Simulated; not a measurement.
# Band structure of HfS₂

HfS₂, trigonal, space group P3̄m1 (No. 164), a = 3.640 Å and c = 6.056 Å. These bands were computed with PBE (a plane-wave cutoff of 1143 eV and 9 × 9 × 6 k-points). Dots are the computed points. Zero is the top of the valence band.

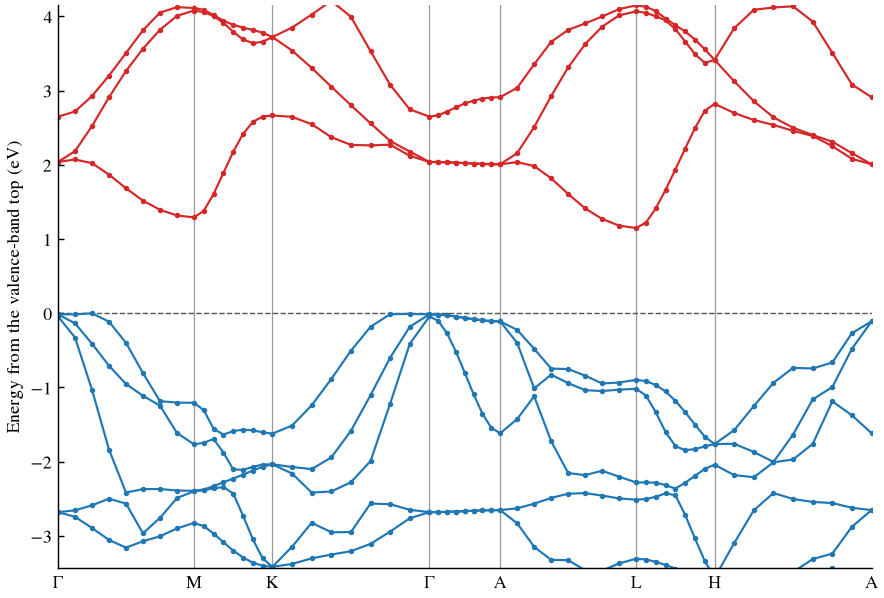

On the lines shown, the highest filled state is between Γ and M (about 25 % of the way from Γ), the lowest empty one at L. The gap between them is 1.15 eV and indirect; the smallest vertical gap is 1.98 eV, between Γ and M (about 38 % of the way from Γ). Another maximum, between Γ and K (about 13 % of the way from Γ), lies only 9 meV lower. Gaps from PBE tend to fall short of measured ones, often by a third or more. The run leaves out spin–orbit coupling, which for Hf splits and shifts bands noticeably.

Run times and hardware (PBE, HfS2, 3 atoms, k-mesh 9×9×6, cutoff 1143 eV), all on 4 threads of Arm Neoverse V2, shared host:

| run | dense mesh | wall time |
| --- | --- | --- |
| SCF | – | 5 s |
| SCF, dense-mesh levels and bands, from a saved state | 18×18×8 | 22 s |
